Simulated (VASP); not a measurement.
Consider CaO (Lime), space group Fm-3m.

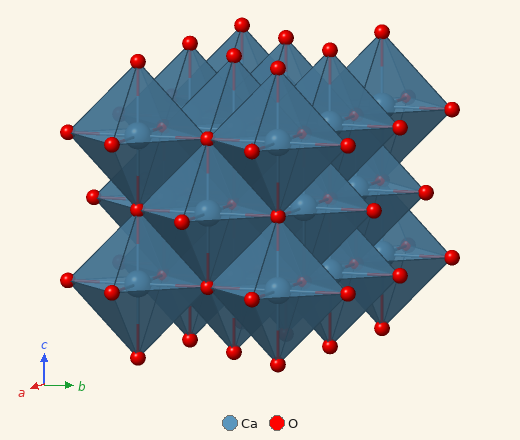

The structure (calcium blue, oxygen red). 2×1×1 conventional cells are drawn. Some periodic images of atoms are drawn too.

```xyz
2
Lattice="0.0000 2.4065 2.4065 2.4065 0.0000 2.4065 2.4065 2.4065 0.0000" Properties=species:S:1:pos:R:3 pbc="T T T"
Ca    0.0000    0.0000    0.0000
O     2.4065    2.4065    2.4065
```

Level of theory: PBE; plane waves and PAW (Ca_sv_GW, O_GW), in VASP 6.6.1. Run with PAW datasets (Ca_sv_GW, O_GW), PAW release PBE 64, 4×4×4 k-mesh, ENCUT 440 eV, ISMEAR 0, SIGMA 0.01 eV.

The highest empty bands on the path are converged less tightly, to about 0.1 eV.

Q: What does the calculation give for the electronic bands?

The 16 valence electrons fill 8 bands exactly, which allows a gap. On this path the gap is indirect, 3.65 eV, with the valence top at Γ and the conduction bottom at X. The least direct gap is 4.03 eV.

Electronic bands along the path, in eV, zero at the valence-band top; v1 is the highest filled band, c1 the lowest empty one:

| point | v3 | v2 | v1 | c1 | c2 | c3 | c4 |
| --- | --- | --- | --- | --- | --- | --- | --- |
| Γ | 0.00 | 0.00 | 0.00 | 4.69 | 6.22 | 6.22 | 6.22 |
| X | -1.31 | -0.38 | -0.38 | 3.65 | 8.01 | 8.87 | 9.50 |
| W | -1.27 | -1.07 | -1.07 | 6.30 | 6.30 | 8.35 | 9.50 |
| K | -1.33 | -1.22 | -0.78 | 5.13 | 7.97 | 8.53 | 9.02 |
| Γ | 0.00 | 0.00 | 0.00 | 4.69 | 6.22 | 6.22 | 6.22 |
| L | -2.62 | -1.19 | -1.19 | 7.03 | 8.33 | 8.33 | 8.45 |
| U | -1.33 | -1.22 | -0.78 | 5.13 | 7.97 | 8.53 | 9.02 |
| W | -1.27 | -1.07 | -1.07 | 6.30 | 6.30 | 8.35 | 9.50 |
| L | -2.62 | -1.19 | -1.19 | 7.03 | 8.33 | 8.33 | 8.45 |
| K | -1.33 | -1.22 | -0.78 | 5.13 | 7.97 | 8.53 | 9.02 |
| jump to U | -1.33 | -1.22 | -0.78 | 5.13 | 7.97 | 8.53 | 9.02 |
| X | -1.31 | -0.38 | -0.38 | 3.65 | 8.01 | 8.87 | 9.50 |

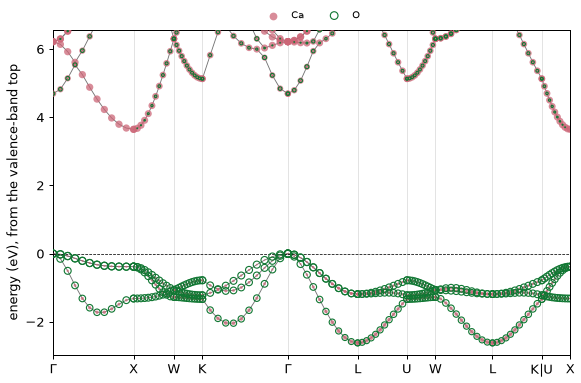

Electronic bands along the path; dots are coloured as in the legend, and their area grows with the weight.

Measured cost: 3.8 s on 8 MPI ranks of AMD EPYC 9R45 (Zen 5), shared host (VASP, SCF and bands, PBE, CaO, 2 atoms, k-mesh 4×4×4, cutoff 440 eV).

[Lines on the potential files, build, host, timing and source positions are cut from VASP's logs without a mark.]

[Logs are printed without paths, hosts, clocks, repeated set-up lines and the standing remarks that a program may print on its own settings, such as how far it seeks lower states.]

[Hosts, paths, dates, database ids (printed as entryN), source tags and the programs' standing remarks are cut or masked in the printed files.]

[Pressures printed for these runs are not shown converged in the cutoff: they can be off by several GPa and have the wrong sign.]

[In band tables of VASP the shares of atoms and orbitals are scaled to a sum of 1 inside the atoms' spheres.]
